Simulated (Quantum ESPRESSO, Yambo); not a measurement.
# Excitons of RbCl (Pm-3m): kernels and approximations, part 2 of 3

Aim: the absorption spectrum of RbCl (Pm-3m) with electron-hole interaction, and what each part of the kernel does.

Quantum ESPRESSO 7.5 and Yambo 5.3.0; LDA and many-body steps on it, plane waves. Known limits of the many-body steps: not at the basis limit; no spin-orbit coupling; coarse k mesh; bindings not settled in the k mesh.

So far. Step 4 (Screening and self-energy, 4×4×4 mesh, 146 bands …): The gap on the mesh goes from 4.52 eV to 7.62 eV, a correction of +3.10 eV. Step 5 (Excitons): The lowest state lies at 6.761 eV, 0.954 eV under the direct gap.

**6. Levels from G0W0**

This step: Bethe-Salpeter equation on LDA with G0W0 levels, plane waves, norm-conserving pseudopotentials.

bse4.in

```
optics
bss
bse
em1s
dipoles
rim_cut
RandQpts= 1000000
RandGvec= 1 RL
Chimod= "HARTREE"
BSKmod= "SEX"
BSEmod= "resonant"
BSSmod= "d"
BSENGexx= 30 Ry
BSENGBlk= 6 Ry
% BSEQptR
 1 | 1 |
%
% BSEBands
 6 | 14 |
%
% BEnRange
 0 | 11 | eV
%
% BDmRange
 0.1 | 0.1 | eV
%
BEnSteps= 111
% BLongDir
 1 | 0 | 0 |
%
% BndsRnXs
 1 | 72 |
%
NGsBlkXs= 6 Ry
% LongDrXs
 1 | 1 | 1 |
%
KfnQPdb= "E < ./gw1/ndb.QP"
WRbsWF
```

Run with:

```
OMP_NUM_THREADS=1 mpirun -n 4 yambo -F bse4.in -J bse4,bse3_W -C bse4 > bse4.log
```

What it wrote:

```text
 Yambo, version 5.3.0

 [02] CORE Variables Setup
 =========================

  [... cell, symmetries and grids as in the set-up ...]

  [02.05] Energies & Occupations
  ==============================

  [X] === General ===
  [X] Electronic Temperature                        :  0.000000  0.000000 [eV K]
  [X] Bosonic    Temperature                        :  0.000000  0.000000 [eV K]
  [X] Finite Temperature mode                       : no
  [X] El. density                                   :  0.26240E+24 [cm-3]
  [X] Fermi Level                                   :  2.403664 [eV]

  [X] === Gaps and Widths ===
  [X] Conduction Band Min                           :  4.523523 [eV]
  [X] Valence Band Max                              :  0.000000 [eV]
  [X] Filled Bands                                  :   8
  [X] Empty Bands                                   :    9  146
  [X] Direct Gap                                    :  4.620108 [eV]
  [X] Direct Gap localized at k                     :  1
  [X] Indirect Gap                                  :  4.523523 [eV]
  [X] Indirect Gap between kpts                     :   6   1
  [X] Last valence band width                       :  1.274459 [eV]
  [X] 1st conduction band width                     :  4.785689 [eV]

 [03] Transferred momenta grid and indexing
 ==========================================

 IBZ Q-points                                      :  10
 BZ  Q-points                                      :   64

 K/Q-points units:
 rlu = crystal or reduced units; cc = cartesian coordinates; iku = interal k-units

 Q [ 1]         [rlu]:  0.000000  0.000000  0.000000
 Q [ 2]         [rlu]:  0.000000  0.000000  0.250000
 Q [ 3]         [rlu]:  0.000000  0.000000 -0.500000
[...]
[K+QP] Fermi Level                                : -1.950836 [eV]

  [K+QP] === Gaps and Widths ===
  [K+QP] Conduction Band Min                        :  7.619461 [eV]
  [K+QP] Valence Band Max                           :  0.000000 [eV]
  [K+QP] Filled Bands                               :   8
  [K+QP] Empty Bands                                :    9  146
  [K+QP] Direct Gap                                 :  7.713723 [eV]
  [K+QP] Direct Gap localized at k                  :  1
  [K+QP] Indirect Gap                               :  7.619461 [eV]
  [K+QP] Indirect Gap between kpts                  :   6   1
  [K+QP] Last valence band width                    :  1.194912 [eV]
  [K+QP] 1st conduction band width                  :  5.045671 [eV]

  [coarse-grid] Minimum Bare Gap        [ev]:  4.523523
  [coarse-grid] Minimum Gap Correction  [ev]:  3.095938

  Eqp @ K [ 1]
  -24.48251 -12.32566  -8.39060  -8.39060  -8.39060  -0.09431  -0.09427  -0.09426
    7.61946   9.24424   9.24424  14.79405  14.79302  14.79441  17.64093  17.64093
  Eqp @ K [ 2]
  -24.41033 -12.28398  -8.45982  -8.30015  -8.30015  -0.89900  -0.14954  -0.14956
[...]
Eqp @ K [ 3]
[...]
Eqp @ K [ 8]
[...]
Eqp @ K [ 9]
[...]
10.52754  11.43857  12.24297  12.24512  14.16637  14.14267  16.66847  16.74503
   12.66513  12.66408  12.66487  13.01573  13.01516  13.00902  16.87636  16.87636

 [06] Dipoles
 ============

  [06.01] Setup: observables and procedures
  =========================================

  [WARNING] [r,Vnl^pseudo] included in position and velocity dipoles.

  [WARNING] In case H contains other non local terms, these are neglected

 [07] Static Dielectric Matrix
 =============================

    [08.01.05.02] Main kernel loop
    ==============================

    [08.01.05.03] Wave-Function Phases
    ==================================

    [BSE] WF phases found       :  39.74537 [o/o]

   [08.01.06] BSE solver(s) @q1
   ============================

   [08.01.07] Diago Solver @q1
   ===========================

 [11] Game Over & Game summary
```

Numbers from this step:

```
transitions in the window                                      : 1152
direct gap of the transition levels                            : 7.714 eV
lowest state                                                   : 6.765 eV
first strong exciton (over a fiftieth of the strongest listed) : 6.765 eV
binding of the lowest state below the direct gap               : 0.9486 eV
Coulomb term of one mesh cell                                  : 0.9933 eV
```

The binding is 0.96 times the screened Coulomb term of one mesh cell (0.99 eV), so it is not shown settled.

The lowest state lies at 6.765 eV, 0.949 eV under the direct gap.

**7. Triplet (no exchange term)**

This step: Bethe-Salpeter equation on LDA with a scissors shift, plane waves, norm-conserving pseudopotentials.

bse5.in, as its differences from bse4.in of step 6:

```diff
@@ -12,3 +12,3 @@
 BSSmod= "d"
-BSENGexx= 30 Ry
+BSENGexx= 1 RL
 BSENGBlk= 6 Ry
@@ -37,3 +37,5 @@
 %
-KfnQPdb= "E < ./gw1/ndb.QP"
+% KfnQP_E
+ 3.094 | 1.0 | 1.0 |
+%
 WRbsWF
```

Run with:

```
OMP_NUM_THREADS=1 mpirun -n 4 yambo -F bse5.in -J bse5,bse3_W -C bse5 > bse5.log
```

What it wrote:

```text
 Yambo, version 5.3.0

 [02] CORE Variables Setup
 =========================

  [... cell, symmetries and grids as in the set-up ...]

  [02.05] Energies & Occupations
  ==============================

  [X] === General ===
  [X] Electronic Temperature                        :  0.000000  0.000000 [eV K]
  [X] Bosonic    Temperature                        :  0.000000  0.000000 [eV K]
  [X] Finite Temperature mode                       : no
  [X] El. density                                   :  0.26240E+24 [cm-3]
  [X] Fermi Level                                   :  2.403664 [eV]

  [X] === Gaps and Widths ===
  [X] Conduction Band Min                           :  4.523523 [eV]
  [X] Valence Band Max                              :  0.000000 [eV]
  [X] Filled Bands                                  :   8
  [X] Empty Bands                                   :    9  146
  [X] Direct Gap                                    :  4.620108 [eV]
  [X] Direct Gap localized at k                     :  1
  [X] Indirect Gap                                  :  4.523523 [eV]
  [X] Indirect Gap between kpts                     :   6   1
  [X] Last valence band width                       :  1.274459 [eV]
  [X] 1st conduction band width                     :  4.785689 [eV]

 [03] Transferred momenta grid and indexing
 ==========================================

 IBZ Q-points                                      :  10
 BZ  Q-points                                      :   64

 K/Q-points units:
 rlu = crystal or reduced units; cc = cartesian coordinates; iku = interal k-units

 Q [ 1]         [rlu]:  0.000000  0.000000  0.000000
 Q [ 2]         [rlu]:  0.000000  0.000000  0.250000
 Q [ 3]         [rlu]:  0.000000  0.000000 -0.500000
[...]
[K+QP] Fermi Level                                :  0.000000 [eV]

  [K+QP] === Gaps and Widths ===
  [K+QP] Conduction Band Min                        :  7.617523 [eV]
  [K+QP] Valence Band Max                           :  0.000000 [eV]
  [K+QP] Filled Bands                               :   8
  [K+QP] Empty Bands                                :    9  146
  [K+QP] Direct Gap                                 :  7.714108 [eV]
  [K+QP] Direct Gap localized at k                  :  1
  [K+QP] Indirect Gap                               :  7.617523 [eV]
  [K+QP] Indirect Gap between kpts                  :   6   1
  [K+QP] Last valence band width                    :  1.274459 [eV]
  [K+QP] 1st conduction band width                  :  4.785689 [eV]

  [coarse-grid] Minimum Bare Gap        [ev]:  4.523523
  [coarse-grid] Minimum Gap Correction  [ev]:  3.094000

  Eqp @ K [ 1]
  -24.48479 -12.32794  -8.39288  -8.39288  -8.39288  -0.09658  -0.09658  -0.09658
    7.61752   9.02170   9.02170  13.92338  13.92338  13.92338  16.76989  16.76989
  Eqp @ K [ 2]
  -24.46620 -12.33985  -8.51570  -8.35602  -8.35602  -0.95487  -0.15351  -0.15351
[...]
Eqp @ K [ 3]
[...]
Eqp @ K [ 8]
[...]
Eqp @ K [ 9]
[...]
10.29802  11.15142  11.80666  11.80666  13.78384  13.78384  16.30965  16.38620
   12.40321  12.40321  12.40321  12.62742  12.62742  12.62742  16.49476  16.49476

 [06] Dipoles
 ============

  [06.01] Setup: observables and procedures
  =========================================

  [WARNING] [r,Vnl^pseudo] included in position and velocity dipoles.

  [WARNING] In case H contains other non local terms, these are neglected

 [07] Static Dielectric Matrix
 =============================

    [08.01.05.02] Main kernel loop
    ==============================

    [08.01.05.03] Wave-Function Phases
    ==================================

    [BSE] WF phases found       :  39.74537 [o/o]

   [08.01.06] BSE solver(s) @q1
   ============================

   [08.01.07] Diago Solver @q1
   ===========================

 [11] Game Over & Game summary
```

The lowest triplet lies at 6.701 eV; without spin-orbit coupling triplets are dark, so no spectrum is read.

**8. Beyond Tamm-Dancoff**

bse6.in, as its differences from bse5.in of step 7:

```diff
@@ -10,5 +10,5 @@
 BSKmod= "SEX"
-BSEmod= "resonant"
+BSEmod= "coupling"
 BSSmod= "d"
-BSENGexx= 1 RL
+BSENGexx= 30 Ry
 BSENGBlk= 6 Ry
```

Run with:

```
OMP_NUM_THREADS=1 mpirun -n 4 yambo -F bse6.in -J bse6,bse3_W -C bse6 > bse6.log
```

What it wrote:

```text
 Yambo, version 5.3.0

 [02] CORE Variables Setup
 =========================

  [... cell, symmetries and grids as in the set-up ...]

  [02.05] Energies & Occupations
  ==============================

  [X] === General ===
  [X] Electronic Temperature                        :  0.000000  0.000000 [eV K]
  [X] Bosonic    Temperature                        :  0.000000  0.000000 [eV K]
  [X] Finite Temperature mode                       : no
  [X] El. density                                   :  0.26240E+24 [cm-3]
[...]
=========================================

  [WARNING] [r,Vnl^pseudo] included in position and velocity dipoles.

  [WARNING] In case H contains other non local terms, these are neglected

 [07] Static Dielectric Matrix
 =============================

    [08.01.05.02] Main kernel loop
    ==============================

    [08.01.05.03] Wave-Function Phases
    ==================================

    [BSE] WF phases found       :  39.74537 [o/o]

   [08.01.06] BSE solver(s) @q1
   ============================

   [08.01.07] Diago Solver @q1
   ===========================

   [WARNING] Parallel non-herm diag not yet implemented. Switching to LK

 [11] Game Over & Game summary
```

This step gave:

```
transitions in the window                                      : 1152
direct gap of the transition levels                            : 7.714 eV
lowest state                                                   : 6.759 eV
first strong exciton (over a fiftieth of the strongest listed) : 6.759 eV
binding of the lowest state below the direct gap               : 0.9547 eV
Coulomb term of one mesh cell                                  : 0.9933 eV
```

The binding is 0.96 times the screened Coulomb term of one mesh cell (0.99 eV), so it is not shown settled.

The lowest state lies at 6.759 eV, 0.955 eV under the direct gap.

**9. Finite momentum (q 2)**

bse7.in, as its differences from bse6.in of step 8:

```diff
@@ -10,3 +10,3 @@
 BSKmod= "SEX"
-BSEmod= "coupling"
+BSEmod= "resonant"
 BSSmod= "d"
@@ -15,3 +15,3 @@
 % BSEQptR
- 1 | 1 |
+ 2 | 2 |
 %
```

Run with:

```
OMP_NUM_THREADS=1 mpirun -n 4 yambo -F bse7.in -J bse7,bse3_W -C bse7 > bse7.log
```

What it wrote:

```text
 Yambo, version 5.3.0

 [02] CORE Variables Setup
 =========================

  [... cell, symmetries and grids as in the set-up ...]

  [02.05] Energies & Occupations
  ==============================

  [X] === General ===
  [X] Electronic Temperature                        :  0.000000  0.000000 [eV K]
  [X] Bosonic    Temperature                        :  0.000000  0.000000 [eV K]
  [X] Finite Temperature mode                       : no
  [X] El. density                                   :  0.26240E+24 [cm-3]
[...]
[06] Dipoles
 ============

  [06.01] Setup: observables and procedures
  =========================================

  [WARNING] [r,Vnl^pseudo] included in position and velocity dipoles.

  [WARNING] In case H contains other non local terms, these are neglected

 [07] Static Dielectric Matrix
 =============================

    [08.01.05.02] Main kernel loop
    ==============================

    [08.01.05.03] Wave-Function Phases
    ==================================

    [BSE] WF phases found       :  39.74537 [o/o]

   [08.01.06] BSE solver(s) @q2
   ============================

   [08.01.07] Diago Solver @q2
   ===========================

 [11] Game Over & Game summary
```

This step gave:

- transitions in the window: 1152
- lowest state: 6.808 eV
- first strong exciton (over a fiftieth of the strongest listed): 7.529 eV

The lowest state lies at 6.808 eV.

**10. Finite momentum (q 3)**

bse8.in, as its differences from bse7.in of step 9:

```diff
@@ -15,3 +15,3 @@
 % BSEQptR
- 2 | 2 |
+ 3 | 3 |
 %
```

Run with:

```
OMP_NUM_THREADS=1 mpirun -n 4 yambo -F bse8.in -J bse8,bse3_W -C bse8 > bse8.log
```

What it wrote:

```text
 Yambo, version 5.3.0

 [02] CORE Variables Setup
 =========================

  [... cell, symmetries and grids as in the set-up ...]

  [02.05] Energies & Occupations
  ==============================

  [X] === General ===
  [X] Electronic Temperature                        :  0.000000  0.000000 [eV K]
  [X] Bosonic    Temperature                        :  0.000000  0.000000 [eV K]
  [X] Finite Temperature mode                       : no
  [X] El. density                                   :  0.26240E+24 [cm-3]
[...]
[06] Dipoles
 ============

  [06.01] Setup: observables and procedures
  =========================================

  [WARNING] [r,Vnl^pseudo] included in position and velocity dipoles.

  [WARNING] In case H contains other non local terms, these are neglected

 [07] Static Dielectric Matrix
 =============================

    [08.01.05.02] Main kernel loop
    ==============================

    [08.01.05.03] Wave-Function Phases
    ==================================

    [BSE] WF phases found       :  39.74537 [o/o]

   [08.01.06] BSE solver(s) @q3
   ============================

   [08.01.07] Diago Solver @q3
   ===========================

 [11] Game Over & Game summary
```

Numbers from this step:

```yaml
transitions_in_the_window: 1152
lowest_state: 6.857 eV
first_strong_exciton_over_a_fiftieth_of_the_strongest_listed: 8.161 eV
```

The lowest state lies at 6.857 eV.

The ε₂ has structure finer than the step of the table below, so its rows give means over 0.5 eV, whole bins alone (the curve runs from 0 to 11 eV). Peaks (eV: height): BSE 8.20: 1.52, 8.90: 1.58, 9.60: 2.37, 10.90: 3.00; no electron-hole interaction 10.70: 1.88.

Longitudinal response along q; broadening 0.1 eV; transition window only; momentum transfer q number 3. Limits: finite bands, cutoff and mesh; no spin-orbit coupling; coarse k mesh; exciton not shown settled in the k mesh. Table of ε₂ by photon energy; means over each step:

```tsv
photon energy (eV)	BSE	no electron-hole interaction
0.5	0.00308	0.00247
1.0	0.00342	0.00270
1.5	0.00382	0.00297
2.0	0.00429	0.00328
2.5	0.00486	0.00364
3.0	0.00555	0.00407
3.5	0.00642	0.00458
4.0	0.00752	0.00520
4.5	0.00896	0.00596
5.0	0.0109	0.00690
5.5	0.0136	0.00809
6.0	0.0178	0.00964
6.5	0.0246	0.0117
7.0	0.0385	0.0146
7.5	0.0834	0.0189
8.0	0.706	0.0258
8.5	0.799	0.0394
9.0	1.14	0.112
9.5	1.74	0.267
10.0	1.50	0.835
10.5	2.03	1.59
```

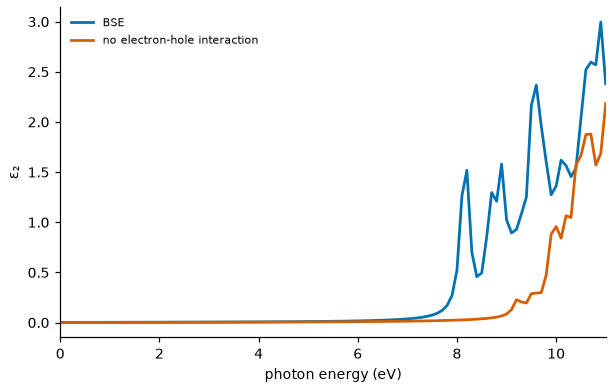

ε₂, plotted against photon energy.

**11. RPA with local fields (no direct term)**

bse9.in

```
optics
bss
bse
em1s
dipoles
rim_cut
RandQpts= 1000000
RandGvec= 1 RL
Chimod= "HARTREE"
BSKmod= "HARTREE"
BSEmod= "resonant"
BSSmod= "h"
BSENGexx= 30 Ry
BSENGBlk= 6 Ry
% BSEQptR
 1 | 1 |
%
% BSEBands
 6 | 14 |
%
% BEnRange
 0 | 13 | eV
%
% BDmRange
 0.1 | 0.1 | eV
%
BEnSteps= 131
% BLongDir
 1 | 0 | 0 |
%
% BndsRnXs
 1 | 72 |
%
NGsBlkXs= 6 Ry
% LongDrXs
 1 | 1 | 1 |
%
% KfnQP_E
 3.094 | 1.0 | 1.0 |
%
BSHayTrs= -0.02
```

Run with:

```
OMP_NUM_THREADS=1 mpirun -n 4 yambo -F bse9.in -J bse9,bse3_W -C bse9 > bse9.log
```

What it wrote:

```text
 Yambo, version 5.3.0

 [02] CORE Variables Setup
 =========================

  [... cell, symmetries and grids as in the set-up ...]

  [02.05] Energies & Occupations
  ==============================

  [X] === General ===
  [X] Electronic Temperature                        :  0.000000  0.000000 [eV K]
  [X] Bosonic    Temperature                        :  0.000000  0.000000 [eV K]
  [X] Finite Temperature mode                       : no
  [X] El. density                                   :  0.26240E+24 [cm-3]
[...]
===========================

  [08.02] BSE solver(s) @q1
  =========================

  [08.03] Haydock Solver in the optics basis @q1 using the hermitian scheme
  =========================================================================

  Accuracy (requested)      : -0.020000 [o/o]

  [WARNING] [EPS_extend] Possible inaccuracy in the EPS prolungation

  [WARNING] [EPS_extend] Possible inaccuracy in the EPS prolungation

  [WARNING] [EPS_extend] Possible inaccuracy in the EPS prolungation

  [WARNING] [EPS_extend] Possible inaccuracy in the EPS prolungation

  [WARNING] [EPS_extend] Possible inaccuracy in the EPS prolungation
  Iterations                :   56

 [11] Game Over & Game summary
```

This step gave:

| Property | Result |
| --- | --- |
| transitions in the window | 1152 |
| direct gap of the transition levels | 7.714 eV |

[end of part 2 of 3]

[Paths, hosts, dates, memory and timing lines, banners, echoed tables and standing remarks are left out of the program output.]

[Logs are printed without paths, hosts, clocks, repeated set-up lines and the standing remarks that a program may print on its own settings, such as how far it seeks lower states.]

[Runs of the session that timed out or met a known fault of the program may be left out.]

[Hosts, paths, dates, database ids (printed as entryN), source tags and the programs' standing remarks are cut or masked in the printed files.]
